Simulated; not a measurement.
# Preparing BaTiO3 (R3m) as a host crystal, part 4 of 4

Aim: the runs on the perfect crystal BaTiO3 (R3m) that a defect calculation needs first.

Plane-wave PAW DFT, PBEsol; relaxation of the host's cell and atoms; PAW set soft_1 (the session's first sound run).

So far: Set-up; Host cell relaxation; Defect free supercell relaxed in its symmetry; Defect free supercell relaxed from displaced atoms; Host on a dense mesh.

## (6) Defect free supercell at the zone centre

Level of this step: plane-wave PAW DFT, PBEsol; single point of the defect-free host, a test of the k-point sampling; PAW set soft_1.

System of this step: BaTiO3 (R3m). Symmetry: R3m, No. 160, trigonal system. The conventional cell has a = 5.635 Å, b = 5.635 Å, c = 6.926 Å, α = 90.00°, β = 90.00°, γ = 120.00°. Nearest to Ba lie 12 O at 2.76 to 2.89 Å. Nearest to Ti lie 6 O at 1.88 to 2.12 Å. Nearest to O lie 2 Ti at 1.88 to 2.12 Å and 4 Ba at 2.76 to 2.89 Å. Farther neighbours and most contacts between anions are not listed.

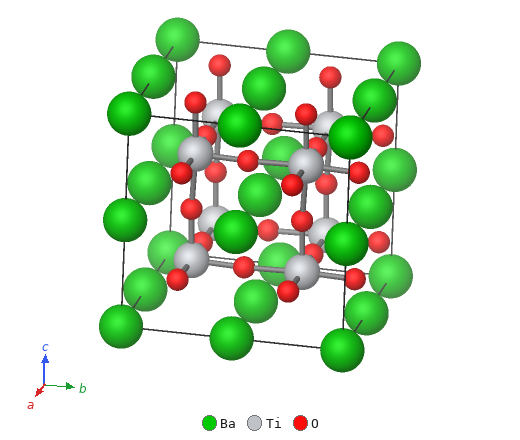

The cell of this step (barium green, titanium light grey, oxygen red). Some periodic images of atoms are drawn too.

File pristine.sampling_gamma/input.yaml:

```yaml
crystal:
  lattice:
    - [5.6352018063, 3.2534852469, 4.6171863053]
    - [-5.6352018063, 3.2534852469, 4.6171863053]
    - [0.0, -6.5069705926, 4.6171862357]
  atoms:
    - { symbol: Ba, position: [0.0002253305, 0.0002253305, 0.0002253305] }
    - { symbol: Ti, position: [0.255726656, 0.255726656, 0.255726656] }
    - { symbol: O, position: [0.2442421331, 0.4911142474, 0.2442421331] }
    - { symbol: O, position: [0.2442421331, 0.2442421331, 0.4911142474] }
    - { symbol: O, position: [0.4911142474, 0.2442421331, 0.2442421331] }
    - { symbol: Ba, position: [0.0002253305, 0.0002253305, 0.5002253305] }
    - { symbol: Ti, position: [0.255726656, 0.255726656, 0.755726656] }
    - { symbol: O, position: [0.2442421331, 0.4911142474, 0.7442421331] }
    - { symbol: O, position: [0.2442421331, 0.2442421331, 0.9911142474] }
    - { symbol: O, position: [0.4911142474, 0.2442421331, 0.7442421331] }
    - { symbol: Ba, position: [0.0002253305, 0.5002253305, 0.0002253305] }
    - { symbol: Ti, position: [0.255726656, 0.755726656, 0.255726656] }
    - { symbol: O, position: [0.2442421331, 0.9911142474, 0.2442421331] }
    - { symbol: O, position: [0.2442421331, 0.7442421331, 0.4911142474] }
    - { symbol: O, position: [0.4911142474, 0.7442421331, 0.2442421331] }
    - { symbol: Ba, position: [0.0002253305, 0.5002253305, 0.5002253305] }
    - { symbol: Ti, position: [0.255726656, 0.755726656, 0.755726656] }
    - { symbol: O, position: [0.2442421331, 0.9911142474, 0.7442421331] }
    - { symbol: O, position: [0.2442421331, 0.7442421331, 0.9911142474] }
    - { symbol: O, position: [0.4911142474, 0.7442421331, 0.7442421331] }
    - { symbol: Ba, position: [0.5002253305, 0.0002253305, 0.0002253305] }
    - { symbol: Ti, position: [0.755726656, 0.255726656, 0.255726656] }
    - { symbol: O, position: [0.7442421331, 0.4911142474, 0.2442421331] }
    - { symbol: O, position: [0.7442421331, 0.2442421331, 0.4911142474] }
    - { symbol: O, position: [0.9911142474, 0.2442421331, 0.2442421331] }
    - { symbol: Ba, position: [0.5002253305, 0.0002253305, 0.5002253305] }
    - { symbol: Ti, position: [0.755726656, 0.255726656, 0.755726656] }
    - { symbol: O, position: [0.7442421331, 0.4911142474, 0.7442421331] }
    - { symbol: O, position: [0.7442421331, 0.2442421331, 0.9911142474] }
    - { symbol: O, position: [0.9911142474, 0.2442421331, 0.7442421331] }
    - { symbol: Ba, position: [0.5002253305, 0.5002253305, 0.0002253305] }
    - { symbol: Ti, position: [0.755726656, 0.755726656, 0.255726656] }
    - { symbol: O, position: [0.7442421331, 0.9911142474, 0.2442421331] }
    - { symbol: O, position: [0.7442421331, 0.7442421331, 0.4911142474] }
    - { symbol: O, position: [0.9911142474, 0.7442421331, 0.2442421331] }
    - { symbol: Ba, position: [0.5002253305, 0.5002253305, 0.5002253305] }
    - { symbol: Ti, position: [0.755726656, 0.755726656, 0.755726656] }
    - { symbol: O, position: [0.7442421331, 0.9911142474, 0.7442421331] }
    - { symbol: O, position: [0.7442421331, 0.7442421331, 0.9911142474] }
    - { symbol: O, position: [0.9911142474, 0.7442421331, 0.7442421331] }
basis:
  ecutwfc: 420
  xc_grid: 2
hamiltonian:
  xc: pbesol
  pseudopotentials: { kind: paw, paw: { folder: soft_1 }, xc_functional: pbe }
kpoints:
  mp_grid: { grid: [1, 1, 1] }
scf:
  occupations: { method: fermi_dirac, width: 0.01 }
  max_iter: 100
  lower_state_search: "off"
checkpoint:
  write: "../pristine.sampling_gamma.run"
  compress: false
  write_wavefunctions: false
  write_every: 100000
```

The run is started by

```bash
> dft run input.yaml --threads 4 --pin off --max-ram 17899MiB --backend cpu --events-out ev --progress --plain --runs-dir out
```

Numbers of over 12 decimals in the logs are rounded to 6 here.

The program printed:

```text
[...]
Crystal: 40 atoms, lattice volume = 507.910 Å³
Basis set: ecut = 420 eV, 9861 PW (Γ), exchange–correlation on 108×108×108 points (8 copies of the dense FFT grid, shifted against one another)
Bands: 200, of which v1, the nominal top of the filled ones, is band 160 counted from 1 (159 counted from 0)
Symmetry: 48 space group operations
[...]
k-points: 1
[...]
SCF iter   1: F=—  HF=-80220.667613 eV  |F-HF|=—  |Δ(HF+E_count)|=         —  Δρ=5.50e-2  dr2=1.61e1  ethr=3.10e-3  ⟨swp⟩=6.0  Hψ=770  notcnv=0  defer=3
[...]
SCF iter   5: F=—  HF=-80217.190777 eV  |F-HF|=—  |Δ(HF+E_count)|=   2.87e-3  Δρ=3.57e-4  dr2=5.22e-4  ethr=4.96e-6  ⟨swp⟩=2.0  Hψ=313  notcnv=0  defer=20
automatic band count: iteration 5 solves 186 bands in place of 200: the levels show a gap, and the empty bands left out lie too high to hold charge; the band table lists the bands solved (type scf.n_extra_bands for more)
SCF iter   6: F=—  HF=-80217.190850 eV  |F-HF|=—  |Δ(HF+E_count)|=   7.23e-5  Δρ=6.01e-5  dr2=1.50e-5  ethr=1.63e-7  ⟨swp⟩=2.0  Hψ=300  notcnv=0  defer=20
[...]
SCF iter   8: F=-80217.188660 eV  HF=-80217.188660 eV  |F-HF|=4.80e-9  |Δ(HF+E_count)|=   1.98e-7  Δρ=1.91e-6  dr2=1.52e-8  ethr=3.13e-11  ⟨swp⟩=3.0  Hψ=455  notcnv=0
SCF 1 converged in 8 iterations: F = -80217.188660 eV  dr2 = 1.52e-8
[...]
SCF converged after 8 iterations
Free energy (F): -80217.188660 eV
[...]
Internal energy: -80217.188660 eV  (E = F + TS)
E sigma→0 (E₀):  -80217.188660 eV
Fermi energy:    11.370993 eV
[...]
```

Wall time 2.2 s (4 threads of Arm Neoverse V1, shared host); peak memory 0.65 GiB.

## (7) Defect free supercell at the quarter point

The supercell is run at one point off the zone centre, to see how far that sampling misses the dense mesh.

pristine.sampling_quarter/input.yaml, as its differences from pristine.sampling_gamma/input.yaml of step 6:

```diff
@@ -53,3 +53,3 @@
 kpoints:
-  mp_grid: { grid: [1, 1, 1] }
+  mp_grid: { grid: [1, 1, 1], shift: [0.25, 0.25, 0.25] }
 scf:
@@ -59,3 +59,3 @@
 checkpoint:
-  write: "../pristine.sampling_gamma.run"
+  write: "../pristine.sampling_quarter.run"
   compress: false
```

The program printed:

```text
[...]
Crystal: 40 atoms, lattice volume = 507.910 Å³
Basis set: ecut = 420 eV, 9861 PW (Γ), exchange–correlation on 108×108×108 points (8 copies of the dense FFT grid, shifted against one another)
Bands: 200, of which v1, the nominal top of the filled ones, is band 160 counted from 1 (159 counted from 0)
Symmetry: 48 space group operations
[...]
k-points: 1
[...]
SCF iter   1: F=—  HF=-80224.675905 eV  |F-HF|=—  |Δ(HF+E_count)|=         —  Δρ=5.61e-2  dr2=1.56e1  ethr=3.10e-3  ⟨swp⟩=6.0  Hψ=753  notcnv=0  defer=6
[...]
SCF iter   8: F=-80221.293132 eV  HF=-80221.293132 eV  |F-HF|=8.85e-9  |Δ(HF+E_count)|=   1.23e-7  Δρ=2.33e-6  dr2=2.48e-8  ethr=3.13e-11  ⟨swp⟩=3.0  Hψ=376  notcnv=0
SCF 1 converged in 8 iterations: F = -80221.293132 eV  dr2 = 2.48e-8
[...]
SCF converged after 8 iterations
Free energy (F): -80221.293132 eV
[...]
Internal energy: -80221.293132 eV  (E = F + TS)
E sigma→0 (E₀):  -80221.293132 eV
Fermi energy:    11.508719 eV
[...]
```

It took 4 s on 4 threads; peak memory 0.86 GiB; 14 s of CPU time.

## (8) What came out

```json
{
  "primitive cell vectors, lengths": "3.989, 3.989, 3.989 Å",
  "supercell relaxed in its symmetry less the displaced and relaxed one": "0.000 eV",
  "energy an atom at the zone centre alone less that on the dense mesh": "0.099 eV",
  "energy an atom at one point at (¼, ¼, ¼) less that on the dense mesh": "-0.004 eV"
}
```

In words: Step 2: From the first step to the last the energy fell by 0.029 eV, across changes of basis, and the largest move was 0.013 Å (Ti2). Step 3: First to last step the energy falls by 1.759 eV; the largest move, 0.11 Å, is that of Ti17 and 7 other atoms alike. Step 4: The energy fell by 2.452 eV from the randomly displaced start; against the sites as typed, Ti22 ends farthest off, by 0.11 Å, once the mean shift is taken out. The displaced cell ends within 0.01 eV of the symmetric one relaxed in its symmetry, so no lower structure shows in this supercell. All at zero temperature.

[Logs are printed without paths, hosts, clocks, repeated set-up lines and the standing remarks that a program may print on its own settings, such as how far it seeks lower states.]

[Hosts, paths, dates, database ids (printed as entryN), source tags and the programs' standing remarks are cut or masked in the printed files.]

[Runs of the host that timed out are not shown.]

[For some hosts the program warned that the k-mesh of the response run may be too coarse for force constants and the static dielectric constant; such warnings are not always shown.]
